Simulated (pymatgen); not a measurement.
# Powder pattern of PdTe

PdTe (space group P6₃/mmc, No. 194); a = 4.152 Å and c = 5.672 Å. What is shown is a simulation from the crystal structure: neutrons of 1.494 Å, from 10° to 85°, kinematic theory, the atoms at rest. Lines under 1 % of the strongest are left out.

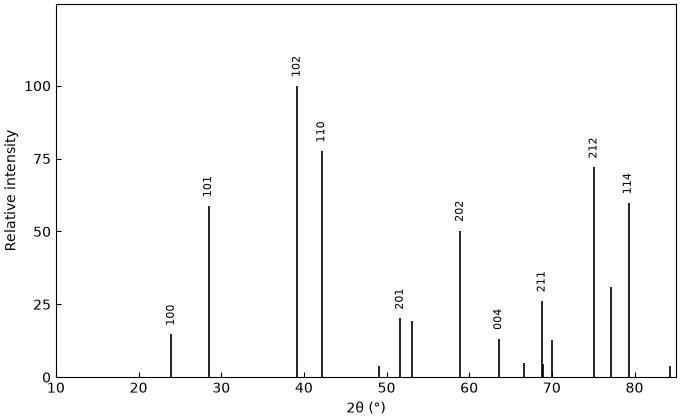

The highest line, (102), stands at 2θ = 39.20° (d = 2.227 Å). The next strongest, (110) at 42.18°, reaches 78 % of it. The first line, (100) at 23.98°, comes from the widest-spaced planes that reflect noticeably, 3.596 Å apart. (102) gathers 12 equivalent planes, which helps it to its height in a powder.

The nine strongest lines:

| 2θ (°) | d (Å) | hkl | planes | relative intensity |
| --- | --- | --- | --- | --- |
| 28.48 | 3.037 | 101 | 12 | 59 |
| 39.20 | 2.227 | 102 | 12 | 100 |
| 42.18 | 2.076 | 110 | 6 | 78 |
| 51.68 | 1.714 | 201 | 12 | 20 |
| 58.94 | 1.518 | 202 | 12 | 50 |
| 68.83 | 1.322 | 211 | 24 | 26 |
| 75.11 | 1.226 | 212 | 24 | 72 |
| 77.10 | 1.199 | 300 | 6 | 31 |
| 79.28 | 1.171 | 114 | 12 | 60 |

The run (pymatgen, neutron powder pattern, TePd) took 1.4 s on 1 thread of Arm Neoverse V1, shared host.
